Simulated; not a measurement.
# Li₂Se: zone-centre modes as displacements

Li₂Se, cubic, space group Fm3̄m (No. 225); a = 5.838 Å. Drawn are two of the zone-centre modes. The arrows give direction and relative size of each atom's displacement. Modes computed with LDA by linear response.

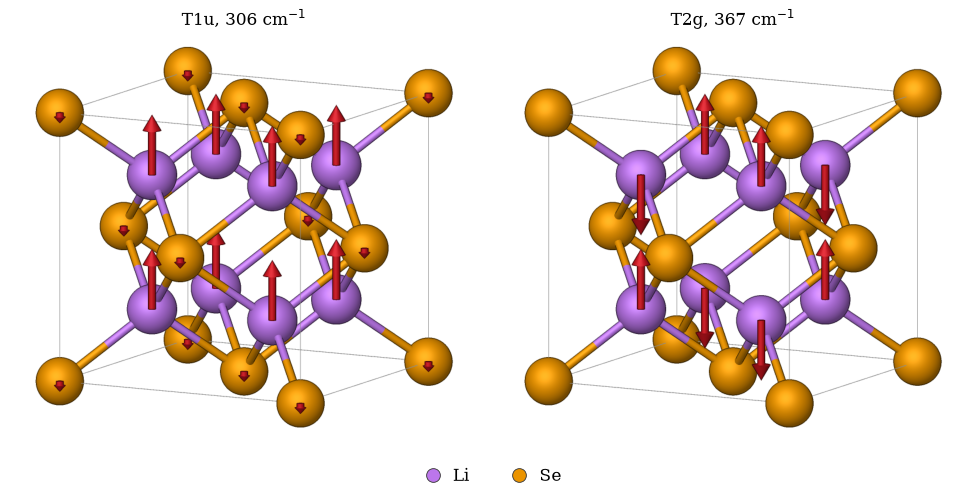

The T1u mode at 306 cm⁻¹ is threefold, so the motion can also point elsewhere; in it Li has 85 % of the kinetic energy. It absorbs infrared light. The T2g mode at 367 cm⁻¹ is threefold, so the motion can also point elsewhere; in it only Li atoms move. It is seen in Raman scattering. The electric field that a polar vibration sets up near the zone centre splits off a longitudinal mode at a higher frequency, which isn't drawn here.

Cost of the run (DFPT phonons and Raman tensors, LDA, Li2Se, 3 atoms, k-mesh 8×8×8, cutoff 1061.2 eV): 2 min of wall time on 4 threads of Arm Neoverse V2, shared host.
